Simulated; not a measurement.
**Vibrations at H_i in GaN (P6_3mc)**

Which modes are local to H_i in GaN (P6_3mc), and how do they shift with mass?

Calculated with an electronic-structure code; plane-wave PAW DFT, PBE; finite-displacement force constants among the atoms nearest to a defect, the others at rest; PAW set soft_1.

### 1. Set-up

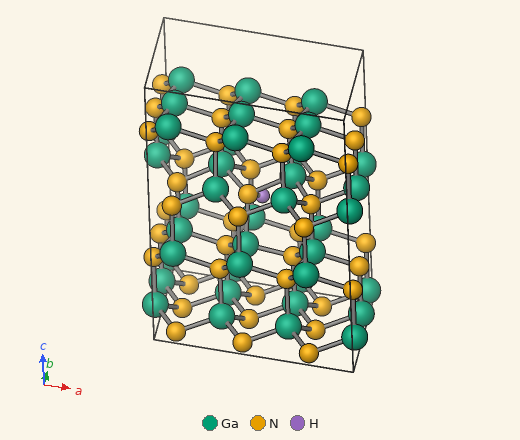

The cell as given, slightly off an axis (gallium teal, nitrogen orange, hydrogen purple). Some periodic images of atoms are drawn too.

The cell holds 73 atoms: 36 Ga, 36 N and 1 H. Its edges and angles: a = 9.656 Å, b = 9.656 Å, c = 10.487 Å, α = 90.0°, β = 90.0°, γ = 120.0°. It derives from GaN (space group P6_3mc). Nearest the centre at fractional (0.614, 0.562, 0.405): H73 at 0.29 Å, N35 at 0.75 Å, Ga58 at 2.03 Å, Ga34 at 2.03 Å, Ga33 at 2.05 Å, N67 at 2.45 Å, N43 at 2.45 Å, N60 at 2.81 Å. The cell carries charge −1.

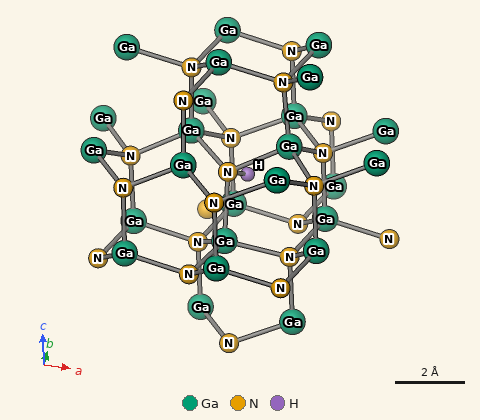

The atoms within 5 Å of the centre.

Coordinates:

```xyz
73
Lattice="9.6559 0.0000 0.0000 -4.8279 8.3622 0.0000 0.0000 0.0000 10.4871" Properties=species:S:1:pos:R:3 pbc="T T T"
Ga    1.6000    0.9166    2.6074
Ga   -0.0158    1.8521    5.2547
N     1.6120    0.9551    4.5855
N    -0.0039    1.8478    1.9775
Ga    1.5956    0.9296    7.8737
Ga   -0.0053    1.8502   10.4925
N     1.6055    0.9244    9.8370
N    -0.0058    1.8558    7.2204
Ga   -0.0046    3.7062    2.6152
Ga   -1.6105    4.6504    5.2500
N    -0.0218    3.7003    4.5930
N    -1.6105    4.6406    1.9795
Ga   -0.0181    3.7066    7.8867
Ga   -1.6105    4.6443   10.4962
N    -0.0101    3.7065    9.8459
N    -1.6105    4.6487    7.2187
Ga   -1.6105    6.4973    2.6234
Ga   -3.2161    7.4371    5.2478
N    -1.6105    6.5096    4.5966
N    -3.2205    7.4230    1.9745
Ga   -1.6105    6.5066    7.8724
Ga   -3.2177    7.4276   10.4883
N    -1.6105    6.4999    9.8417
N    -3.2172    7.4400    7.2165
Ga    4.8349    0.9166    2.6075
Ga    3.2174    1.7445    5.2871
N     4.8229    0.9552    4.5855
N     3.2174    1.8211    1.9537
Ga    4.8393    0.9296    7.8737
Ga    3.2174    1.8436   10.4620
N     4.8293    0.9244    9.8370
N     3.2174    1.8765    7.2111
Ga    3.2175    3.6741    2.4725
Ga    1.4889    4.6674    5.3126
N     3.2175    3.9823    4.4826
N     1.5993    4.6338    1.9534
Ga    3.2175    3.7292    7.8756
Ga    1.5953    4.6452   10.4695
N     3.2174    3.7132    9.8418
N     1.5953    4.6435    7.2471
Ga    1.6014    6.4935    2.6167
Ga   -0.0049    7.4371    5.2478
N     1.5920    6.5021    4.6049
N    -0.0005    7.4230    1.9745
Ga    1.6042    6.5149    7.8780
Ga   -0.0033    7.4276   10.4883
N     1.6065    6.5039    9.8414
N    -0.0038    7.4400    7.2165
Ga    8.0454    0.9146    2.6250
Ga    6.4507    1.8521    5.2547
N     8.0453    0.9132    4.5975
N     6.4388    1.8478    1.9775
Ga    8.0454    0.9217    7.8764
Ga    6.4402    1.8502   10.4925
N     8.0454    0.9195    9.8449
N     6.4407    1.8558    7.2204
Ga    6.4396    3.7062    2.6152
Ga    4.9459    4.6675    5.3125
N     6.4567    3.7003    4.5930
N     4.8357    4.6338    1.9534
Ga    6.4530    3.7066    7.8867
Ga    4.8396    4.6452   10.4695
N     6.4450    3.7065    9.8459
N     4.8396    4.6435    7.2471
Ga    4.8335    6.4935    2.6167
Ga    3.2174    7.4298    5.2598
N     4.8429    6.5021    4.6049
N     3.2175    7.4172    1.9829
Ga    4.8307    6.5149    7.8780
Ga    3.2174    7.4260   10.4953
N     4.8284    6.5039    9.8414
N     3.2174    7.4265    7.2238
H     3.2172    4.9646    4.1474
```

The cell's shortest repeat is 9.7 Å.

### 2. Vibrational modes, charge −1

Displacing only the atoms next to the defect is far cheaper than the whole cell and serves for modes that stay there; each atom costs up to six self-consistent solves.

The 5 atoms nearest to the defect's light atom are displaced in turn, the others stay at rest.

Contents of phon.qm1/input.yaml:

```yaml
crystal:
  lattice:
    - [9.65586404, 0.0, 0.0]
    - [-4.82793202, 8.36222355, 0.0]
    - [0.0, 0.0, 10.487068]
  atoms:
    - { symbol: Ga, position: [0.22050358085, 0.10961230421, 0.2486346543] }
    - { symbol: Ga, position: [0.10910067868, 0.22147829854, 0.50106615892] }
    - { symbol: "N", position: [0.22405374953, 0.11421982259, 0.43724981664] }
    - { symbol: "N", position: [0.11008196787, 0.22097284822, 0.18856720515] }
    - { symbol: Ga, position: [0.22082375319, 0.11116202757, 0.75080530099] }
    - { symbol: Ga, position: [0.11007949573, 0.22125907834, 1.00051630432] }
    - { symbol: "N", position: [0.22154999699, 0.11054930051, 0.93801052497] }
    - { symbol: "N", position: [0.11036010801, 0.22193045129, 0.68850420975] }
    - { symbol: Ga, position: [0.22112267919, 0.44320413624, 0.24937049055] }
    - { symbol: Ga, position: [0.11126973741, 0.55611549804, 0.50061338478] }
    - { symbol: "N", position: [0.21899168696, 0.44249767565, 0.43796625026] }
    - { symbol: "N", position: [0.11068809287, 0.55494903781, 0.18875387081] }
    - { symbol: Ga, position: [0.21975083495, 0.44325240576, 0.75203906979] }
    - { symbol: Ga, position: [0.1109098438, 0.55539646492, 1.0008748643] }
    - { symbol: "N", position: [0.22058050981, 0.44324725213, 0.93886031289] }
    - { symbol: "N", position: [0.11117015214, 0.55591652778, 0.688345002] }
    - { symbol: Ga, position: [0.22170195724, 0.77697872575, 0.25015585476] }
    - { symbol: Ga, position: [0.11161060834, 0.88936841467, 0.50040612541] }
    - { symbol: "N", position: [0.22243720803, 0.77845213902, 0.43831186612] }
    - { symbol: "N", position: [0.11031772125, 0.88768504568, 0.18827667248] }
    - { symbol: Ga, position: [0.22226070112, 0.77809896257, 0.75068065557] }
    - { symbol: Ga, position: [0.11087995281, 0.88823439905, 1.00011370986] }
    - { symbol: "N", position: [0.22185626056, 0.77728972224, 0.93846183083] }
    - { symbol: "N", position: [0.11166772523, 0.88971437745, 0.68812963385] }
    - { symbol: Ga, position: [0.55553182583, 0.10961373782, 0.24863480265] }
    - { symbol: Ga, position: [0.43751504998, 0.20861469187, 0.50415495745] }
    - { symbol: "N", position: [0.55658544442, 0.11422250537, 0.43725053451] }
    - { symbol: "N", position: [0.44210162577, 0.21778104103, 0.18629522425] }
    - { symbol: Ga, position: [0.5567598545, 0.11116326858, 0.75080505205] }
    - { symbol: Ga, position: [0.4434438777, 0.22046643631, 0.99760487234] }
    - { symbol: "N", position: [0.55542129024, 0.11054998849, 0.9380105041] }
    - { symbol: "N", position: [0.44541385482, 0.22440724546, 0.68762038084] }
    - { symbol: Ga, position: [0.55289694607, 0.43936566072, 0.23576367553] }
    - { symbol: Ga, position: [0.43327201939, 0.55815524198, 0.50658344147] }
    - { symbol: "N", position: [0.57132888151, 0.47622644234, 0.42744136901] }
    - { symbol: "N", position: [0.44269516675, 0.55413517454, 0.18626362581] }
    - { symbol: Ga, position: [0.55618951098, 0.44595347817, 0.75097895605] }
    - { symbol: Ga, position: [0.44296027286, 0.55549632145, 0.9983281098] }
    - { symbol: "N", position: [0.55523665024, 0.44404956792, 0.93847173554] }
    - { symbol: "N", position: [0.44285758497, 0.555293415, 0.69105448071] }
    - { symbol: Ga, position: [0.55411391966, 0.77652727682, 0.24951994663] }
    - { symbol: Ga, position: [0.4441799263, 0.88937102771, 0.50040544976] }
    - { symbol: "N", position: [0.55365289903, 0.77755505177, 0.43910443184] }
    - { symbol: "N", position: [0.44379256196, 0.88768607556, 0.18827715097] }
    - { symbol: Ga, position: [0.555682067, 0.77908477085, 0.75120823619] }
    - { symbol: Ga, position: [0.44377708939, 0.88823544025, 1.00011388417] }
    - { symbol: "N", position: [0.55526022106, 0.77777062155, 0.9384367155] }
    - { symbol: "N", position: [0.44446922666, 0.88971535804, 0.68812928682] }
    - { symbol: Ga, position: [0.88789767655, 0.10937168878, 0.25031089187] }
    - { symbol: Ga, position: [0.77879793176, 0.22148428198, 0.50106600852] }
    - { symbol: "N", position: [0.88780839784, 0.10920124367, 0.43839566586] }
    - { symbol: "N", position: [0.77731380378, 0.22097259219, 0.188567414] }
    - { symbol: Ga, position: [0.88831807256, 0.11021661826, 0.75105873208] }
    - { symbol: Ga, position: [0.77760149158, 0.22125995999, 1.00051664826] }
    - { symbol: "N", position: [0.88819121518, 0.1099612354, 0.93876759857] }
    - { symbol: "N", position: [0.7779917339, 0.22193221787, 0.68850400223] }
    - { symbol: Ga, position: [0.88850875606, 0.4432038536, 0.24937197944] }
    - { symbol: Ga, position: [0.79130165668, 0.55815980112, 0.50657790645] }
    - { symbol: "N", position: [0.88993141886, 0.44250272546, 0.43796748814] }
    - { symbol: "N", position: [0.77786701664, 0.55413451327, 0.18626361763] }
    - { symbol: Ga, position: [0.88992468287, 0.44325473797, 0.75203825523] }
    - { symbol: Ga, position: [0.77895967403, 0.5554962761, 0.99832861036] }
    - { symbol: "N", position: [0.88909072084, 0.44324779487, 0.93885995255] }
    - { symbol: "N", position: [0.77885925284, 0.5552948445, 0.69105226448] }
    - { symbol: Ga, position: [0.88883787786, 0.77652683202, 0.24951997215] }
    - { symbol: Ga, position: [0.77745811548, 0.88849756227, 0.50155110726] }
    - { symbol: "N", position: [0.89032553438, 0.7775594746, 0.43910454623] }
    - { symbol: "N", position: [0.77670599389, 0.88698730067, 0.18908076583] }
    - { symbol: Ga, position: [0.88982410155, 0.77908437941, 0.75120802509] }
    - { symbol: Ga, position: [0.77722947003, 0.8880363111, 1.00078301033] }
    - { symbol: "N", position: [0.88893212155, 0.77777025962, 0.9384363484] }
    - { symbol: "N", position: [0.77726401284, 0.88810666709, 0.68883197948] }
    - { symbol: H, position: [0.63003781197, 0.59369354421, 0.39547809986] }
  host:
    repeats: [3, 3, 2]
    atoms:
      - { symbol: Ga, position: [0.66666667, 0.33333333, 0.49913687] }
      - { symbol: Ga, position: [0.33333333, 0.66666667, 0.99913687] }
      - { symbol: "N", position: [0.66666667, 0.33333333, 0.87586313] }
      - { symbol: "N", position: [0.33333333, 0.66666667, 0.37586313] }
total_charge: -1
basis:
  ecutwfc: 420
  xc_grid: 2
hamiltonian:
  xc: pbe
  pseudopotentials: { kind: paw, paw: { folder: soft_1 } }
kpoints:
  mp_grid: { grid: [1, 1, 1] }
scf:
  occupations: { method: fermi_dirac, width: 0.01 }
  max_iter: 80
output: {}
checkpoint:
  read: "../qm1.relax_smeared.run"
  write: "../phon.qm1.run"
  compress: false
  write_wavefunctions: false
  write_every: 100000
phonons:
  supercell: [1, 1, 1]
  displaced_sites: [32, 33, 34, 57, 72]
```

Launch:

```
$ dft run input.yaml --threads 4 --pin off --max-ram 11304MiB --backend cpu --events-out ev --progress --plain --runs-dir out
```

Numbers of over 12 decimals in the logs are rounded to 6 here.

The log of the run:

```text
[... repeated set-up lines and file paths are left out, and long positions are rounded to six places ...]
Engine: dft, aarch64-unknown-linux-gnu
Pseudopotentials: kind: paw
Pseudopotential: Ga, paw, valence charge 13, recommended cutoff 420 eV (normal), soft_1/Ga.paw
Pseudopotential: N, paw, valence charge 5, recommended cutoff 420 eV (normal), soft_1/N.paw
Pseudopotential: H, paw, valence charge 1, recommended cutoff 420 eV (normal), soft_1/H.paw
Functional definition: PBE
  parameter kappa = 0.804
  parameter beta = 0.066725
  exchange = pbe_x(kappa = kappa, mu = beta*pi^2/3)
  correlation = pbe_c(beta = beta)
Crystal: 73 atoms, lattice volume = 846.773 Å³
Basis set: ecut = 420 eV, 16529 PW (Γ), exchange–correlation on 144×144×144 points (8 copies of the dense FFT grid, shifted against one another)
Bands: 398, of which v1, the nominal top of the filled ones, is band 325 counted from 1 (324 counted from 0)
Symmetry: 1 space group operations
k-points: 1
Non-local potential: Ga, projectors of the file, l = 0: 2, l = 1: 2, l = 2: 3, l = 3: 1
Non-local potential: N, projectors of the file, l = 0: 2, l = 1: 2, l = 2: 1
Non-local potential: H, projectors of the file, l = 0: 2, l = 1: 1
PAW form: soft (Blöchl's): semilocal exchange-correlation on the pseudo side does not see the compensation charge
PAW one-centre angular grid: Ga, 590 points (default); XC on 64 Gauss nodes
PAW one-centre angular grid: N, 110 points (default); XC on 64 Gauss nodes
PAW one-centre angular grid: H, 110 points (default); XC on 64 Gauss nodes
Initial density: read from a saved state, or passed on in memory by an earlier SCF of this step, an earlier step, the calling program or the single point that the run made first
Initial wavefunctions: those read from a saved state, or passed on in memory by an earlier step or the calling program
Functional: x = pbe(κ = 0.804, μ = 0.219515), c = pbe(β = 0.066725)
iter 1 solved again at ethr=1.29e-11 eV; its pass at ethr=3.10e-3 eV (dr2=8.37e-8 eV) is discarded
SCF iter   1: F=—  HF=-150043.155013 eV  |F-HF|=—  |Δ(HF+E_count)|=         —  Δρ=3.16e-6  dr2=8.38e-8  ethr=1.29e-11  ⟨swp⟩=1.0  Hψ=1105  notcnv=0
preconditioner: auto → Resta (q_TF=auto, 2.611 Å⁻¹)  ε∞=5.0  [insulator: Δε(μ)=1.791 eV  Ē_g=16.356 eV  σ=0.010 eV  W_gap=1.00  n_scr=242 (ndim 8)  ℏωp=32.5 eV  f_vac=0.010  D(μ)=0.00/eV (n_scr^D=0)  ε∞_Penn≈5.0]
SCF iter   2: F=—  HF=-150043.155013 eV  |F-HF|=—  |Δ(HF+E_count)|=   1.05e-9  Δρ=1.89e-6  dr2=3.02e-8  ethr=1.29e-11  ⟨swp⟩=2.0  Hψ=399  notcnv=0
SCF iter   3: F=—  HF=-150043.155013 eV  |F-HF|=—  |Δ(HF+E_count)|=   1.95e-9  Δρ=8.11e-7  dr2=6.22e-9  ethr=4.65e-12  ⟨swp⟩=2.0  Hψ=723  notcnv=0
[...]
SCF converged after 6 iterations
Free energy (F): -150043.155013 eV
Harris-Foulkes:  -150043.155013 eV  (|F-HF|=1.16e-10)
Internal energy: -150043.155013 eV  (E = F + TS)
E sigma→0 (E₀):  -150043.155013 eV
Fermi energy:    11.851006 eV
--- Per-component energies (eV) ---
  E_band       = -401.111189
  E_kinetic    = 8689.381017
  E_local      = -51862.164070  (includes V_loc(G=0)·N_el)
  E_nonlocal   = -1968.259555
  E_hartree    = 32583.129819
  E_xc         = -4417.582353
  E_vxc        = -4731.653346  (∫ρ·V_xc dr)
  E_paw        = -76482.781150  (= ΣΔE_a)
  E_vpaw       = -15694.702231  (= ΣTr[D̂ρ^β])
  E_aug_tail   = 0.027497  (compensation charges beyond the density's cutoff)
  E_ewald      = -56584.906217
  E_smearing   = -0.000000  (= −TS)
  E_closure    = 0.000000  (closes the sum)
  E_deformation_potential = -17.533177  (in the stress; not in F)
  Σ components = -150043.155013   (vs F -150043.155013, Δ=0.00e0)
--- Forces (eV/Å), atoms counted from 1 ---
  atom   1  Ga    -0.00015536    -0.00049838     0.00013128
  atom   2  Ga     0.00004448     0.00014442    -0.00003832
  [... 30 atoms left out ...]
  atom  33  Ga     0.00001833    -0.00090373    -0.00038119
  atom  34  Ga     0.00031833     0.00006472    -0.00015768
  atom  35  N     -0.00050064     0.00133818     0.00090786
  atom  36  N     -0.00015503    -0.00006762    -0.00007143
  [... 6 atoms left out ...]
  atom  43  N     -0.00020557    -0.00000023     0.00029518
  [... 14 atoms left out ...]
  atom  58  Ga    -0.00002555     0.00000099    -0.00002778
  [... 1 atom left out ...]
  atom  60  N      0.00015692     0.00001969    -0.00012199
  [... 5 atoms left out ...]
  atom  66  Ga     0.00007924     0.00018360     0.00072510
  atom  67  N      0.00011378     0.00006602     0.00013390
  [... 5 atoms left out ...]
  atom  73  H      0.00027029    -0.00054781     0.00036403
  max |Σ_I F_I| component: 4.06e-6 eV/Å
--- Band table (eV) ---
  k-point 0: bands = ["-7.0571", "-6.3589", "-5.9409", "-5.9354", [... 390 left out ...] "18.0526", "18.0917", "18.1321", "18.2245"]
--- Phonons: 30 displaced members + reference (amplitude 0.0025 Å, Σ member SCF iterations 208) ---
  symmetry images taken by strict's conditions (phonons.symmetry_images: auto; settled by no image being taken that strict refuses)
  force constants formed among 5 of 73 sites (Ga 32, Ga 33, N 34, Ga 57, H 72); the other 68 at rest. The modes move the named sites alone.
  the frequencies, the zero-point energy and the sums are of the block with the acoustic sum rule laid on its rows. Row sums over every site: 6.8e-4 eV/Å² at the most
  transpose residual: 4.1e-4 eV/Å²
  largest component of a force at the reference: 1.3e-3 eV/Å on a named site, 1.2e-3 eV/Å on a site at rest
  frequencies among the named sites at Γ of the cell (cm⁻¹): 173.99 176.93 222.61 241.55 243.10 257.46 263.92 268.82 273.32 312.75 475.59 480.42 892.22 930.22 3139.91
  unstable modes among the named sites: 0
  frequencies as built, with no sum rule (cm⁻¹): 174.00 176.93 222.60 241.55 243.10 257.46 263.93 268.82 273.32 312.74 475.60 480.42 892.23 930.33 3139.91
  zero-point energy: 0.517808 eV/cell   skipped modes (ω ≤ 0): 0
  not written: the harmonic force-constant file, the file of eigenvectors (these modes' are written with the force constants), the density of states and the dispersion, which are of every site
```

The job ended after 4.2 min (4 threads of Arm Neoverse V2, shared host; peak memory 1.4 GiB; 16 min of CPU time).

Reading the cycles: dr2 is the Hartree energy of the density residual (eV), the measure of convergence; HF is the Harris–Foulkes estimate of the energy, which meets the free energy F at convergence.

Frequencies (cm⁻¹): 174, 177, 223, 242, 243, 257, 264, 269, 273, 313, 476, 480, 892, 930, 3140.

The highest modes, neighbours within 0.3 cm⁻¹ together, with the atoms that hold the largest share of the mass-weighted motion:

```
mode (cm⁻¹)  modes   mostly on  share
       3140      1         H73   0.93
        930      1         H73   0.98
        892      1         H73   0.97
        480      1         N35   0.95
        476      1         N35   0.94
        313      1  3 Ga atoms   0.72
        273      1  2 Ga atoms   0.98
        269      1  3 Ga atoms   0.99
        264      1  3 Ga atoms   0.97
        257      1        Ga33   0.87
        243      1  2 Ga atoms   0.97
        242      1  3 Ga atoms   0.99
```

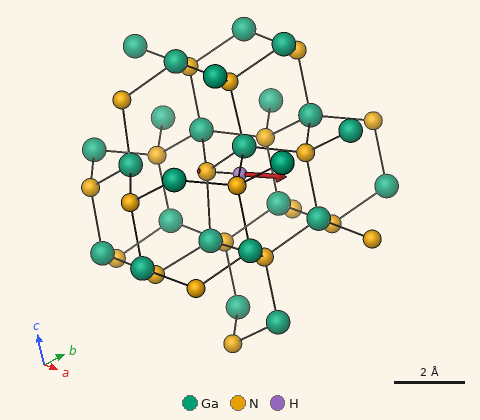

Displacements in the mode at 3140 cm⁻¹; arrows are exaggerated.

The same force constants with one atom's mass changed (harmonic; one of equivalent atoms and modes; a selection: the three modes with most weight on each atom were tried, and rows pass where the shift fits the atom's share). 0.113 u is the muon, whose zero-point motion makes the harmonic value poor.

```
atom  mass (u)  new mass (u)  mode (cm⁻¹)  with the new mass (cm⁻¹)  old over new
 H73     1.008         0.113         3140                      9088         0.345
 H73     1.008         0.113          930                      2748         0.338
 H73     1.008         0.113          892                      2627         0.340
 H73     1.008         2.014         3140                      2293         1.370
 H73     1.008         2.014          930                       666         1.397
 H73     1.008         2.014          892                       642         1.390
 H73     1.008         3.016         3140                      1930         1.626
 H73     1.008         3.016          930                       552         1.684
 H73     1.008         3.016          892                       538         1.658
 N35    14.007        15.000          480                       465         1.033
 N35    14.007        15.000          476                       460         1.033
 N35    14.007        15.000          223                       218         1.023
```

### 3. Results

| Property | Result |
| --- | --- |
| atoms displaced | 5 |
| highest modes | 3140, 930, 892, 480 cm⁻¹ |
| highest mode lies on | H73, share 0.93 |

**Reading.** The highest mode among the displaced atoms lies at 3140 cm⁻¹, with a share of 0.93 on H73. More than 3 % above the host's highest zone-centre mode (695 cm⁻¹, from a linear-response run of the host's unit cell, which may be at another functional or a lower cutoff, so it is good to some per cent) lie 3140 cm⁻¹ (H73), 930 cm⁻¹ (H73), 892 cm⁻¹ (H73). A mode above the host's spectrum can't spread into the crystal, and holding atoms can only lower the highest mode, so that one is local unless the host has higher modes off the zone centre. In the relaxed cell the nearest neighbours of H73 are N35 at 1.04 Å, Ga34 at 2.11 Å and Ga58 at 2.11 Å. Whether the electrons beyond those of H⁺ bind to the hydrogen or fill the cell's lowest conduction state wasn't tested here; in the second case these are the modes of H⁺ beside free electrons. Deuterium moves the 3140 cm⁻¹ mode to 2293 cm⁻¹, a ratio of 1.370 against √2 = 1.414 for a hydrogen on a fixed wall. These values are harmonic: anharmonicity lowers a free stretch of hydrogen by some per cent, and for hydrogen in a short hydrogen bond or a bridge it is much larger. Limits: harmonic modes at zero temperature, the far atoms held, one cell of 73 atoms sampled at the zone centre, and PBE's own bond lengths, which move frequencies by a few per cent.

[Logs are printed without paths, hosts, clocks, repeated set-up lines and the standing remarks that a program may print on its own settings, such as how far it seeks lower states.]

[Hosts, paths, dates, database ids (printed as entryN), source tags and the programs' standing remarks are cut or masked in the printed files.]

[For some hosts the program warned that the k-mesh of the response run may be too coarse for force constants and the static dielectric constant; such warnings are not shown here.]
